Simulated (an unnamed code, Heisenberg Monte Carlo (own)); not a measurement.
**EuHfO3: the spin model worked by hand**

The couplings of EuHfO3 come from one DFT run. What ordering temperature do they give in mean field, and can the program's values be reproduced by hand?

Main program and level: unnamed code; PBEsol with U = 6 eV on Eu f; plane-wave spin-polarised DFT, collinear, default PAW files, exchange couplings from one run's states.

In doubt: couplings from runs with rigid moments are approximate, which bears on exchange couplings and what follows from them.

## Step 1: Starting point

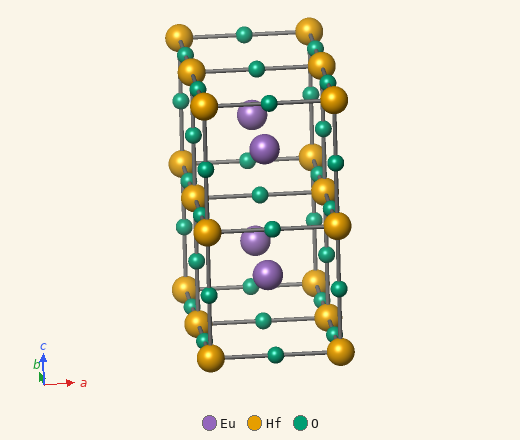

Start, viewed slightly off an axis; europium purple, hafnium orange, oxygen teal. 1×2×2 cells are drawn. Some periodic images of atoms are drawn too.

## Step 2: What the run gave

The input, input.yaml:

```yaml
crystal:
  lattice:
    - [4.0976867235, 0.0, 0.0]
    - [0.0, 4.0976867235, 0.0]
    - [0.0, 0.0, 4.0976867235]
  atoms:
    - { symbol: Eu, position: [0.5, 0.5, 0.5], spin: 6.9 }
    - { symbol: Hf, position: [0.0, 0.0, 0.0] }
    - { symbol: O, position: [0.5, 0.0, 0.0] }
    - { symbol: O, position: [0.0, 0.5, 0.0] }
    - { symbol: O, position: [0.0, 0.0, 0.5] }
magnetization:
  spin_polarized: true
kpoints:
  mp_grid: { grid: [8, 8, 8] }
  band_path:
    path:
      - [0.0, 0.0, 0.0]
      - [0.0, 0.5, 0.0]
      - [0.5, 0.5, 0.0]
      - [0.0, 0.0, 0.0]
      - [0.5, 0.5, 0.5]
      - [0.0, 0.5, 0.0]
      - [0.5, 0.5, 0.5]
    npoints: 11
hamiltonian:
  xc: pbesol
  hubbard:
    sites: [{ species: Eu, l: f, u_eff: 6.0 }]
    projectors: ortho-atomic
scf:
  occupations: { method: fermi_dirac, width: 0.05 }
  lower_state_search: "off"
output:
  write_bands: true
  eigenstates:
    nscf_kmesh: { grid: [8, 8, 8] }
    top_band: c93
    exchange_couplings: { magnetic: [{ species: Eu }] }
checkpoint:
  read: ground.run
```

The run is started by

```bash
$ dft run input.yaml --threads 4 --pin off --max-ram 8192MiB --backend cpu --events-out ev --progress --plain --runs-dir out
```

Numbers of over 12 decimals in the logs are rounded to 6 here.

Output:

```text
[...]
k-point 1 ↑: bands = [... 27 lower, 13.0049, 13.0910, 13.1185, 13.1185, 13.2530, 13.2735, 13.2735, 15.9615, ... 6 higher]
  k-point 2 ↑: bands = [... 27 lower, 12.9738, 13.0145, 13.0822, 13.0822, 13.1145, 13.1981, 13.1981, 16.2332, ... 6 higher]
  k-point 34 ↓: bands = [... 27 lower, 18.6641, 18.6641, 18.6641, 20.6125, 20.6125, 20.6125, 21.0471, 21.6359, ... 6 higher]
Occupation matrices written to <dir>
[key lines of the parts left out:]
SCF converged after 2 iterations
Magnetization: 7.0000 μB (34.0000 up, 27.0000 down)
Free energy (F): -25953.674750 eV
Fermi energy:    14.684872 eV
```

Elapsed: 46 s, on 4 threads of Intel Xeon 6975P-C (Granite Rapids), shared host; peak memory 2.2 GiB.

This run about the ferromagnetic state, at constrained moments, gave the couplings below. The convention is E = −Σ J_ij e_i·e_j over ordered pairs of unit vectors, so every pair counts twice and J > 0 favours parallel moments. The Eu atoms that carry the moments see the same couplings, so one of them stands for all; s is +1 for neighbours whose moment is parallel in this state and −1 for opposed ones.

```
distance (Å)  neighbours z   s  J (meV)
        4.10             6  +1    0.159
        5.79            12  +1   0.0548
```

Shells beyond 5.79 Å are left out: from this cut on the running sum stays, over the next shells, within 2.5 % of the sum out to 10.0 Å, so closeness to the program's value is partly built in; the exercise shows the formula.

## Step 3: Mean-field temperature

Replace the neighbours of one spin by their thermal mean, ⟨e_j⟩ = s_j m ẑ. Since each pair enters the energy twice, the spin feels E = −h e_z with h = 2 J₀ m and J₀ = Σ z s J. A classical unit vector in this field has m = L(h/k_BT), and the Langevin function starts as L(x) ≈ x/3. A solution with m ≠ 0 first appears where 2 J₀/(3 k_BT) = 1.

| distance (Å) | z × s × J | term (meV) | running J₀ (meV) | 2 J₀/3k_B (K) |
| --- | --- | --- | --- | --- |
| 4.10 | 6 × (+1) × (0.159) | 0.954 | 0.954 | 7.38 |
| 5.79 | 12 × (+1) × (0.0548) | 0.658 | 1.61 | 12.5 |

With k_B = 0.08617 meV/K: T = 2 × 1.612 / (3 × 0.08617) = 12.5 K. The program, summing all shells, gives 12.6 K.

## Step 4: A magnon energy

A small precession e_i ∝ exp(iq·R_i) about the ferromagnet obeys ħω(q) = (2g/μ)[J(0) − J(q)], without damping, with g = 2, μ = 6.999 the moment in Bohr magnetons that a rotation carries, and J(q) = Σ J cos(q·R). At the point M, q = (0.500, 0.500, 0.000) in fractions of the reciprocal vectors:

| distance (Å) | z | Σ cos(q·R) | (z − Σ cos) × J (meV) |
| --- | --- | --- | --- |
| 4.10 | 6 | -2.00 | 1.27 |
| 5.79 | 12 | -4.00 | 0.877 |

The sum is 2.15 meV, so ħω = 4 × 2.149 / 6.999 = 1.23 meV. The program's branch has 1.23 meV there.

## Step 5: Spin-wave stiffness

For small q, 1 − cos(q·R) ≈ (q·R)²/2, and the mean over directions gives q²R²/6. So ħω = D q² with D = (4/μ) Σ z J R²/6 = 3.63 meV Å² from the listed shells; the program's fit gives 3.75 meV Å². The two agree.

## Step 6: Energies of other orders

The energy of a collinear order is −Σ z s J a spin, with the signs s of that order. Summed by program over every pair out to 10.0 Å, against the free energies of self-consistent runs at a smearing of 0.05 eV (meV a magnetic atom, above «ferro +»; q in fractions of the reciprocal vectors of the smallest cell):

| typed order | from the couplings | self-consistent | largest moment (μB) |
| --- | --- | --- | --- |
| antiferro q=(0,0,1/2) +− | 1.54 | 1.11 | 6.88 |
| antiferro q=(1/2,1/2,1/2) +− | 1.94 | 1.23 | 6.88 |
| antiferro q=(0,1/2,1/2) +− | 2.15 | 1.49 | 6.88 |

## Step 7: Outcome

```
J₀ from the table                               : 1.61 meV
mean-field temperature by hand                  : 12.5 K
mean-field temperature of the program           : 12.6 K
magnon at M, by hand and by the program         : 1.23 and 1.23 meV
spin-wave stiffness, by hand and by the program : 3.63 and 3.75 meV Å²
```

In words: The table gives J₀ = 1.61 meV and a mean-field temperature of 12.5 K, 1.1 % from the program's value. Summed by distance, the neighbours at 4.10 Å support the order most, with 0.954 meV. The couplings miss the energies of the other orders by up to 57 %; leaving out the last 1 Å of pairs moves the sums by up to 0.0115 meV. Fluctuations lower the estimate: 9.79 K by Tyablikov, 9.46 K by Monte Carlo (own code), smoothed heat-capacity peak and 10.6 K by its susceptibility peak, against 12.6 K in mean field.

Caveats: Couplings at another state differ pair by pair by 24 % of their summed size (both at constrained moments), so a Heisenberg model is only rough here. In sibling runs with other settings (the kind of rotation and strain; 1 of 7 at rigid moments) the mean-field temperature, where this order stays the lowest by its couplings, runs from 6.18 to 18.9 K. This exercise is set only for crystals whose listed pairs give the program's mean-field value within 4 %, so that agreement is no test of the method. Temperatures are for classical spins of fixed length. Couplings of f moments are uncertain: rigid ones can be several times the constrained ones, and both can miss. Leaving out the upper third of the empty bands moves the rigid couplings of this run by 19 % of the largest, so the sums are far from converged. The cell is a computed entry of a database, at its computed volume; whether it is the phase that this substance takes at low temperature was not checked, so the results belong to this structure alone. The program's own search for lower states was off in the run that this rests on. The 4f shell is half filled, so it carries no orbital moment to first order.

[Logs and program files are shortened in this print: banners, set-up blocks, solver, clock and traceback lines can be left out without a mark of their own.]

[Logs are printed without paths, hosts, clocks, repeated set-up lines and the standing remarks that a program may print on its own settings, such as how far it seeks lower states.]

[Hosts, paths, dates, database ids (printed as entryN), source tags and the programs' standing remarks are cut or masked in the printed files.]

[Where a cell is said to come from a database of computed structures, the database is the Materials Project.]
